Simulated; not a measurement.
**Geometry relaxation, with input and output: BiClO**

System: BiClO (P4/nmm, 6 atoms in the cell).
Method: DFT LDA, scalar-relativistic, plane waves, PAW, no spin polarisation.

The structure derives from an entry of the Crystallography Open Database. It belongs to a series of runs on one base structure; here: cell and atoms relaxed tightly for response. Figures and captions count atoms from 1; the log counts them from 0 in places.

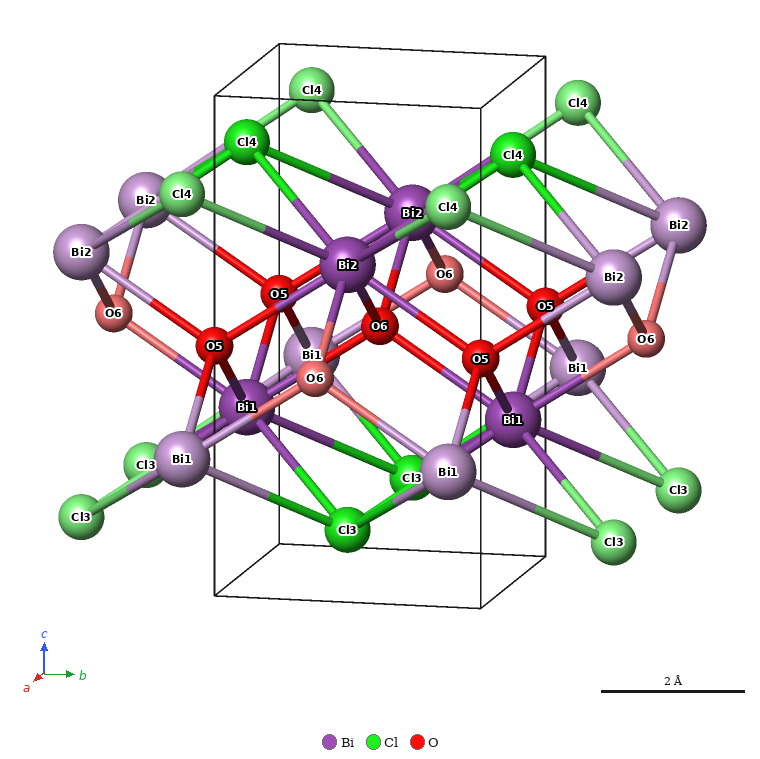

**Figure 1.** The starting structure (ball-and-stick view of the cell of the calculation, seen slightly off an axis; neighbours outside the cell are drawn fainter; atoms are numbered from 1 in the order of the input). An atom can appear more than once, as a periodic image.

**Key numbers**

| quantity | value |
| --- | --- |
| outcome | converged |
| space group (tolerance 0.01 Å) | P4/nmm (129) |
| electrons treated | 56 |
| free energy | −27373.2068 eV |
| Fermi energy | 8.256 eV |
| gap on the k-point mesh | 2.59 eV |
| pressure | 0.00 GPa |
| final volume | 106.29 Å³ |
| largest force (length of the vector) at the end | 0.001 eV/Å |
| final cell | a = 3.851 Å, b = 3.851 Å, c = 7.168 Å, α = 90.00°, β = 90.00°, γ = 90.00° |
| hardware | 2 threads of Intel Xeon @ 2.50GHz (Skylake/Cascade Lake), 189 GiB of memory available, shared host |
| wall time | 26 s (CPU time 49 s) |
| peak memory | 0.44 GiB |

Spin–orbit coupling is left out, which matters for Bi.

**Input**
```yaml
crystal:
  lattice:
    - [3.8507998209, 0.0, 0.0]
    - [0.0, 3.8507998209, 0.0]
    - [0.0, 0.0, 7.1692025272]
  atoms:
    - { symbol: Bi, position: [0.5, 0.0, 0.3253243724] }
    - { symbol: Bi, position: [0.0, 0.5, 0.6746756276] }
    - { symbol: Cl, position: [0.0, 0.5, 0.1448569085] }
    - { symbol: Cl, position: [0.5, 0.0, 0.8551430915] }
    - { symbol: O, position: [0.0, 0.0, 0.5] }
    - { symbol: O, position: [0.5, 0.5, 0.5] }
basis:
  ecutwfc: 420
kpoints:
  mp_grid: { grid: [6, 6, 4] }
hamiltonian:
  xc: lda
scf:
  occupations: { method: fixed }
output:
  forces: true
  stress: true
  eigenvalues: true
relax:
  adjacent_minimum: "off"
  f_tol: 0.001
  max_steps: 60
  cell: { stress_tol: 0.01 }
```

Launch command:
```bash
dft run input.yaml --threads 2 --pin off --max-ram 6144MiB --backend cpu --events-out ev --progress --plain --runs-dir out
```

**The program's output**
```
Engine: dft, x86_64-unknown-linux-gnu
Pseudopotentials: kind: paw
Pseudopotential: Bi, paw, valence charge 15, recommended cutoff 420 eV (normal), Bi.paw
Pseudopotential: Cl, paw, valence charge 7, recommended cutoff 420 eV (normal), Cl.paw
Pseudopotential: O, paw, valence charge 6, recommended cutoff 420 eV (normal), O.paw
Functional definition: SPW92
  exchange = slater_x
  correlation = pw_c
Crystal: 6 atoms, lattice volume = 106.310 Å³
Basis set: ecut = 420 eV, 2103 PW (Γ)
Bands: 34, of which v1, the nominal top of the filled ones, is band 28 counted from 1 (27 counted from 0)
Symmetry: 16 space group operations
Space group: P4/nmm (ITA 129), of the structure as read, at distance tolerance 4.7e-5 Å
k-points: 30 of 144
Non-local potential: Bi, projectors of the file, l = 0: 2, l = 1: 2, l = 2: 2, l = 3: 2
Non-local potential: Cl, projectors of the file, l = 0: 2, l = 1: 2, l = 2: 2
Non-local potential: O, projectors of the file, l = 0: 2, l = 1: 2, l = 2: 1
PAW form: soft (Blöchl's): semilocal exchange-correlation on the pseudo side does not see the compensation charge
PAW frozen core: Bi, regenerated for the run's functional, and the local potential with it (the file was generated under x = pbe(κ = 0.804, μ = 0.2195149727645171), c = pbe(β = 0.06672455060314922))
PAW frozen core: Cl, regenerated for the run's functional, and the local potential with it (the file was generated under x = pbe(κ = 0.804, μ = 0.2195149727645171), c = pbe(β = 0.06672455060314922))
PAW frozen core: O, regenerated for the run's functional, and the local potential with it (the file was generated under x = pbe(κ = 0.804, μ = 0.2195149727645171), c = pbe(β = 0.06672455060314922))
PAW one-centre angular grid: Bi, 590 points (default); XC on 64 Gauss nodes
PAW one-centre angular grid: Cl, 110 points (default); XC on 64 Gauss nodes
PAW one-centre angular grid: O, 110 points (default); XC on 64 Gauss nodes
Initial density: superposition of atomic densities (neutral atoms: chi_scale 0, normalization atom), corrected by the library's trained network
Initial wavefunctions: pseudopotential atomic-orbital guess
Functional: x = slater, c = lda
SCF iter   1: F=—  HF=-27373.251507 eV  |F-HF|=—  |Δ(HF+E_count)|=         —  Δρ=1.26e-2  dr2=1.66e-1  ethr=1.77e-3  ⟨swp⟩=5.0  Hψ=3831  notcnv=0  defer=115
preconditioner: auto → Resta (q_TF=auto, 2.452 Å⁻¹)  ε∞=3.6  [insulator: Δε(μ)=2.449 eV  Ē_g=16.702 eV  n_scr=28 (ndim 8)  ℏωp=27.0 eV  f_vac=0.003  ε∞_Penn≈3.6]
SCF iter   2: F=—  HF=-27373.214022 eV  |F-HF|=—  |Δ(HF+E_count)|=   3.75e-2  Δρ=5.50e-3  dr2=3.25e-2  ethr=2.96e-4  ⟨swp⟩=2.0  Hψ=1826  notcnv=0  defer=118
SCF iter   3: F=—  HF=-27373.208149 eV  |F-HF|=—  |Δ(HF+E_count)|=   5.87e-3  Δρ=2.40e-3  dr2=4.93e-3  ethr=5.80e-5  ⟨swp⟩=2.0  Hψ=1426  notcnv=0  defer=120
SCF iter   4: F=—  HF=-27373.207147 eV  |F-HF|=—  |Δ(HF+E_count)|=   1.00e-3  Δρ=1.06e-3  dr2=1.12e-3  ethr=8.80e-6  ⟨swp⟩=1.7  Hψ=1012  notcnv=0  defer=120
SCF iter   5: F=—  HF=-27373.206863 eV  |F-HF|=—  |Δ(HF+E_count)|=   2.84e-4  Δρ=2.22e-4  dr2=5.00e-5  ethr=2.00e-6  ⟨swp⟩=2.5  Hψ=1322  notcnv=0  defer=89
SCF iter   6: F=—  HF=-27373.206848 eV  |F-HF|=—  |Δ(HF+E_count)|=   1.50e-5  Δρ=3.16e-5  dr2=1.04e-6  ethr=8.93e-8  ⟨swp⟩=2.6  Hψ=1456  notcnv=0  defer=55
SCF iter   7: F=-27373.206849 eV  HF=-27373.206849 eV  |F-HF|=4.65e-9  |Δ(HF+E_count)|=   1.83e-7  Δρ=4.05e-6  dr2=2.42e-8  ethr=1.79e-10  ⟨swp⟩=10.9  Hψ=5825  notcnv=0
SCF 1 converged in 7 iterations: F = -27373.206849 eV  dr2 = 2.42e-8
  greatest PAW one-centre occupation: 0.991 electrons in one spin orbital (limit 2), on the Bi atom at site 1 (counted from 0), in its partial waves of l = 2
relax step   1: F+E_penalty+E_count = -27373.20684864 eV  Δ(F+E_penalty+E_count) = +0.000e0 eV  max|allowed force component| = 6.525e-4 eV/Å  Δτ_max = 0.0000 Å  P = -0.007 GPa  Ω = 106.310 Å³  (7 SCF iters, dr2 threshold 1.00e-7 eV, accepted)
Crystal: 6 atoms, lattice volume = 106.292 Å³
Initial density: handed on by an earlier stage of this run
Initial wavefunctions: those handed on with the density
iter 1 solved again at ethr=8.06e-10 eV; its pass at ethr=3.10e-3 eV (dr2=4.51e-7 eV) is discarded
SCF iter   1: F=—  HF=-27373.206888 eV  |F-HF|=—  |Δ(HF+E_count)|=         —  Δρ=2.01e-5  dr2=4.15e-7  ethr=8.06e-10  ⟨swp⟩=3.2  Hψ=4499  notcnv=0  defer=54
preconditioner: auto → Resta (q_TF=auto, 2.452 Å⁻¹)  ε∞=3.6  [insulator: Δε(μ)=2.586 eV  Ē_g=16.733 eV  n_scr=28 (ndim 8)  ℏωp=27.0 eV  f_vac=0.003  ε∞_Penn≈3.6]
SCF iter   2: F=—  HF=-27373.206888 eV  |F-HF|=—  |Δ(HF+E_count)|=   1.20e-7  Δρ=9.99e-6  dr2=8.61e-8  ethr=7.41e-10  ⟨swp⟩=2.4  Hψ=1748  notcnv=0  defer=54
SCF iter   3: F=—  HF=-27373.206888 eV  |F-HF|=—  |Δ(HF+E_count)|=   2.28e-8  Δρ=4.39e-6  dr2=2.84e-8  ethr=1.54e-10  ⟨swp⟩=2.1  Hψ=1726  notcnv=0  defer=54
SCF iter   4: F=—  HF=-27373.206888 eV  |F-HF|=—  |Δ(HF+E_count)|=   4.93e-9  Δρ=2.16e-6  dr2=3.98e-9  ethr=5.07e-11  ⟨swp⟩=2.0  Hψ=1410  notcnv=0  defer=54
SCF iter   5: F=-27373.206888 eV  HF=-27373.206888 eV  |F-HF|=1.09e-10  |Δ(HF+E_count)|=  9.02e-10  Δρ=4.96e-7  dr2=2.31e-10  ethr=1.00e-12  ⟨swp⟩=6.7  Hψ=5494  notcnv=0
SCF 2 converged in 5 iterations: F = -27373.206888 eV  dr2 = 2.31e-10
relax step   2: F+E_penalty+E_count = -27373.20688762 eV  Δ(F+E_penalty+E_count) = -3.898e-5 eV  max|allowed force component| = 9.464e-4 eV/Å  Δτ_max = 0.0002 Å  P = +0.004 GPa  Ω = 106.292 Å³  energy of the carried Pulay correction = +3.855e-5 eV  (5 SCF iters, dr2 threshold 3.34e-10 eV, accepted)
Initial wavefunctions: pseudopotential atomic-orbital guess (no wavefunctions were taken with the density)
iter 1 solved again at ethr=4.07e-8 eV; its pass at ethr=3.10e-3 eV (dr2=2.28e-5 eV) is discarded
SCF iter   1: F=—  HF=-27373.206806 eV  |F-HF|=—  |Δ(HF+E_count)|=         —  Δρ=2.55e-6  dr2=1.69e-9  ethr=4.07e-8  ⟨swp⟩=3.9  Hψ=6927  notcnv=0  defer=120
eigensolver tolerance schedule: the retry pair's looser diagonalisation over-reported the residual by 13537.77 of it (diagonalisation noise at 0.22 of the residual, at the tolerance the schedule requests for it); recorded, not acted on — ethr = c·dr2/N_el stays at c = 1.0e-1
preconditioner: auto → Resta (q_TF=auto, 2.452 Å⁻¹)  ε∞=3.6  [insulator: Δε(μ)=2.586 eV  Ē_g=16.737 eV  n_scr=28 (ndim 8)  ℏωp=27.0 eV  f_vac=0.003  ε∞_Penn≈3.6]
SCF iter   2: F=—  HF=-27373.206823 eV  |F-HF|=—  |Δ(HF+E_count)|=   1.70e-5  Δρ=1.27e-6  dr2=9.87e-10  ethr=3.01e-12  ⟨swp⟩=3.9  Hψ=2793  notcnv=0  defer=116
SCF iter   3: F=—  HF=-27373.206823 eV  |F-HF|=—  |Δ(HF+E_count)|=  3.64e-11  Δρ=7.48e-7  dr2=1.00e-10  ethr=1.76e-12  ⟨swp⟩=2.0  Hψ=1298  notcnv=0  defer=116
SCF iter   4: F=—  HF=-27373.206823 eV  |F-HF|=—  |Δ(HF+E_count)|=  4.73e-11  Δρ=1.51e-7  dr2=1.14e-11  ethr=1.00e-12  ⟨swp⟩=1.0  Hψ=965  notcnv=0  defer=116
SCF iter   5: F=—  HF=-27373.206823 eV  |F-HF|=—  |Δ(HF+E_count)|=  7.28e-12  Δρ=4.70e-8  dr2=3.04e-12  ethr=1.00e-12  ⟨swp⟩=11.7  Hψ=5840  notcnv=0
SCF iter   6: F=-27373.206823 eV  HF=-27373.206823 eV  |F-HF|=1.82e-11  |Δ(HF+E_count)|=  1.82e-11  Δρ=1.20e-8  dr2=1.21e-13  ethr=1.00e-12  ⟨swp⟩=5.0  Hψ=4065  notcnv=0
SCF 3 converged in 6 iterations: F = -27373.206823 eV  dr2 = 1.21e-13
relax step   3: F+E_penalty+E_count = -27373.20682347 eV  Δ(F+E_penalty+E_count) = +6.415e-5 eV  max|allowed force component| = 9.578e-4 eV/Å  Δτ_max = 0.0000 Å  P = +0.003 GPa  Ω = 106.292 Å³  stress off target by 5.15e-3 GPa  SCF on the basis re-selected at this cell (its energy is not comparable with the rows above)  (6 SCF iters)
```

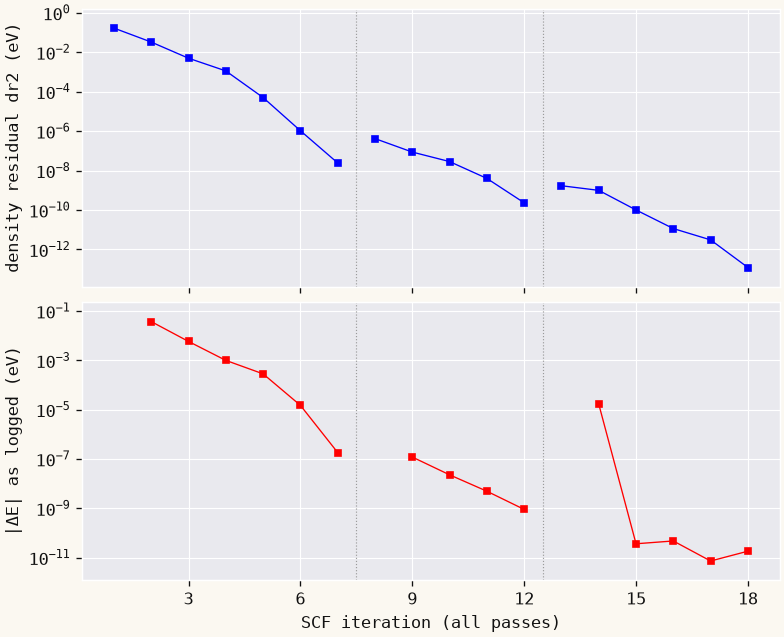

**Figure 2.** Convergence of the self-consistent field: density residual dr2 and size of the energy change against the SCF iteration. The dotted lines part the SCF passes of the relaxation: geometry steps, rejected trials and re-solves on a re-selected basis. The passes take 7, 5 and 6 iterations.

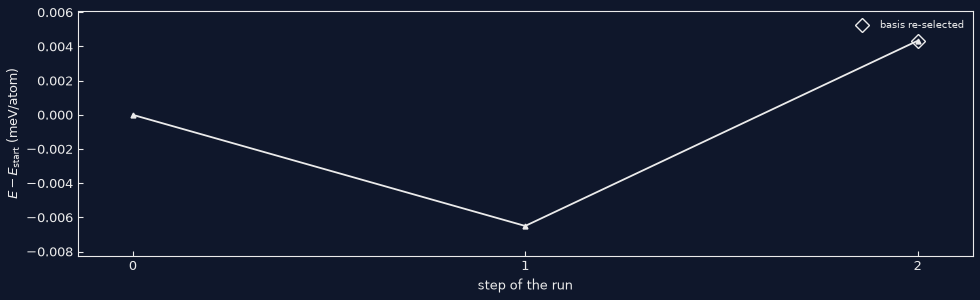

**Figure 3.** Progress of the relaxation, step by step (the first geometry is step 0 here and step 1 in the log). Over 1 geometry step the energy falls by next to nothing (0.0 meV per atom). Largest force component: 0.00065 eV/Å at the start, 0.00096 eV/Å at the end. Pressure: −0.01 GPa at the start and 0.00 GPa at the end. No atom moves by more than 0.005 Å. The lattice vectors keep their values. The space group stays P4/nmm (No. 129). A last SCF at the same geometry on a re-selected plane-wave basis shifts the energy by +0.0 meV per atom. (Atoms are counted from 1 in the order of the input.)

```
basis re-selected at this cell: Δ(F+E_penalty+E_count) = +6.415e-5 eV, ΔP = -0.001 GPa vs the last step (what re-selecting the basis moved, of the pressure what is left beyond the Pulay correction that the steps carried, after the strain that the cell walked since its last selection, with what the two solves' SCF thresholds leave and, on support functions, any second-order correction that the steps lacked; it is no measure of the basis error at this ecutwfc). This SCF's stress stands 5.15e-3 GPa from its target on what of the cell is left free (relax.cell.stress_tol is 1.00e-2 GPa) and its largest allowed force component is 9.58e-4 eV/Å (relax.f_tol is 1.00e-3 eV/Å): within both
SCF converged after 6 iterations
Free energy (F): -27373.206823 eV
Harris-Foulkes:  -27373.206823 eV  (|F-HF|=1.82e-11)
Internal energy: -27373.206823 eV  (E = F + TS)
E sigma→0 (E₀):  -27373.206823 eV
Fermi energy:    8.256463 eV
--- Per-component energies (eV) ---
  E_band       = -175.202468
  E_kinetic    = 1276.944957
  E_local      = -4545.872055  (includes V_loc(G=0)·N_el)
  E_nonlocal   = 1297.083851
  E_hartree    = 1584.380053
  E_xc         = -661.535823
  E_vxc        = -723.115822  (∫ρ·V_xc dr)
  E_paw        = -22250.064339  (= ΣΔE_a)
  E_vpaw       = -649.007756  (= ΣTr[D̂ρ^β])
  E_aug_tail   = 0.004257  (compensation charges beyond the density's cutoff)
  E_ewald      = -4074.712782
  E_core_change = 0.565057  (= ΣΔE_core)
  E_smearing   = -0.000000  (= −TS)
  E_closure    = -0.000000  (closes the sum)
  Σ components = -27373.206823   (vs F -27373.206823, Δ=0.00e0)
--- Forces (eV/Å), atoms counted from 1 ---
  atom   1  Bi    -0.00000000     0.00000000     0.00095783
  atom   2  Bi     0.00000000     0.00000000    -0.00095783
  atom   3  Cl    -0.00000000     0.00000000    -0.00089338
  atom   4  Cl     0.00000000     0.00000000     0.00089338
  atom   5  O      0.00000000     0.00000000    -0.00000000
  atom   6  O     -0.00000000     0.00000000     0.00000000
  max |Σ_I F_I| component: 5.54e-17 eV/Å
--- Stress (GPa, compression-positive) ---
        0.005147      -0.000000      -0.000000
       -0.000000       0.005147      -0.000000
       -0.000000      -0.000000      -0.000476
  P = ⅓ Tr σ = 0.0033 GPa (0.033 kbar)
--- Band table (eV; the first three rows and the last of 30) ---
  k-point 0: bands = ["-13.5084", "-13.2782", "-13.2738", "-13.2738", "-13.2521", "-13.2119", "-13.2051", "-13.1914", "-13.1914", "-13.1746", "-10.1582", "-7.2527", "-5.6192", "-5.2208", "-1.1523", "1.6675", "3.5705", "3.5705", "6.0373", "6.5428", "6.6474", "6.6474", "6.6810", "6.6810", "7.1358", "7.1358", "7.1412", "7.4924", "11.5002", "12.1449", "13.6293", "13.6293", "15.1358", "15.6460"]
  k-point 1: bands = ["-13.5083", "-13.2782", "-13.2736", "-13.2736", "-13.2518", "-13.2121", "-13.2050", "-13.1916", "-13.1916", "-13.1747", "-10.1540", "-7.2527", "-5.7774", "-5.0577", "-1.0694", "1.4821", "3.5937", "3.5937", "5.9094", "6.2716", "6.2716", "6.5417", "6.9108", "6.9108", "7.2854", "7.2854", "7.4531", "7.7557", "11.1634", "11.7146", "13.6476", "13.6476", "15.2878", "15.5362"]
  k-point 2: bands = ["-13.5083", "-13.2782", "-13.2734", "-13.2734", "-13.2514", "-13.2123", "-13.2050", "-13.1919", "-13.1919", "-13.1747", "-10.1498", "-7.2527", "-5.8832", "-4.9472", "-0.9749", "1.2916", "3.6177", "3.6177", "5.8072", "6.0960", "6.0960", "6.5399", "6.9446", "6.9446", "7.4297", "7.4297", "7.8803", "7.9414", "10.8421", "11.2453", "13.6689", "13.6689", "15.4243", "15.4243"]
  k-point 29: bands = ["-13.4916", "-13.4916", "-13.2509", "-13.2509", "-13.1916", "-13.1916", "-13.1856", "-13.1856", "-13.1835", "-13.1835", "-8.1564", "-8.1564", "-4.8735", "-4.8735", "-1.7057", "-1.7057", "3.3576", "3.3576", "5.3517", "5.3517", "5.8344", "5.8344", "6.3171", "6.3171", "6.6995", "6.6995", "7.6042", "7.6042", "12.9091", "12.9091", "14.4511", "14.4511", "14.9676", "14.9676"]
--- Relaxed structure (2 steps of the walk, 2 accepted, 1 SCFs on fresh bases) ---
  F+E_penalty+E_count = -27373.20682347 eV   max|allowed force component| = 9.578e-4 eV/Å   (the final SCF, on the basis selected at the relaxed cell)
  cell:  # Å, volume = 106.2918 Å³
    - [3.850765595417975, 0.0, 0.0]
    - [0.0, 3.850765595417975, 0.0]
    - [0.0, 0.0, 7.168128551435952]
  atoms:
    - { symbol: Bi, position: [0.49999999999999994, 2.0350652773351273e-39, 0.32529585462684274] }
    - { symbol: Bi, position: [-1.0175326386675634e-38, 0.49999999999999994, 0.6747041453731571] }
    - { symbol: Cl, position: [-1.2006885136277251e-37, 0.49999999999999994, 0.1448653630834464] }
    - { symbol: Cl, position: [0.49999999999999994, 2.0350652773351273e-39, 0.8551346369165536] }
    - { symbol: O, position: [1.729805485734858e-37, 2.0350652773351273e-39, 0.5] }
    - { symbol: O, position: [0.49999999999999994, 0.49999999999999994, 0.5] }
```

**Trajectory as extended XYZ (Å, eV, eV/Å), 3 frames, from step=1 to step=3**
```
6
Lattice="3.8508 0.0000 0.0000 0.0000 3.8508 0.0000 0.0000 0.0000 7.1692" Properties=species:S:1:pos:R:3:forces:R:3 step=1 energy=-27373.20685 pressure_GPa=-0.01
Bi    1.9254    0.0000    2.3323    0.0000   0.0000  -0.0007
Bi    0.0000    1.9254    4.8369    0.0000   0.0000   0.0007
Cl    0.0000    1.9254    1.0385    0.0000   0.0000   0.0004
Cl    1.9254    0.0000    6.1307    0.0000   0.0000  -0.0004
O     0.0000    0.0000    3.5846    0.0000   0.0000   0.0000
O     1.9254    1.9254    3.5846    0.0000   0.0000   0.0000
6
Lattice="3.8508 0.0000 0.0000 0.0000 3.8508 0.0000 0.0000 0.0000 7.1681" Properties=species:S:1:pos:R:3:forces:R:3 step=2 energy=-27373.20689 pressure_GPa=0.00
Bi    1.9254    0.0000    2.3318    0.0000   0.0000   0.0009
Bi    0.0000    1.9254    4.8364    0.0000   0.0000  -0.0009
Cl    0.0000    1.9254    1.0384    0.0000   0.0000  -0.0009
Cl    1.9254    0.0000    6.1297    0.0000   0.0000   0.0009
O     0.0000    0.0000    3.5841    0.0000   0.0000   0.0000
O     1.9254    1.9254    3.5841    0.0000   0.0000   0.0000
6
Lattice="3.8508 0.0000 0.0000 0.0000 3.8508 0.0000 0.0000 0.0000 7.1681" Properties=species:S:1:pos:R:3:forces:R:3 step=3 energy=-27373.20682 pressure_GPa=0.00
Bi    1.9254    0.0000    2.3318    0.0000   0.0000   0.0010
Bi    0.0000    1.9254    4.8364    0.0000   0.0000  -0.0010
Cl    0.0000    1.9254    1.0384    0.0000   0.0000  -0.0009
Cl    1.9254    0.0000    6.1297    0.0000   0.0000   0.0009
O     0.0000    0.0000    3.5841    0.0000   0.0000   0.0000
O     1.9254    1.9254    3.5841    0.0000   0.0000   0.0000
```
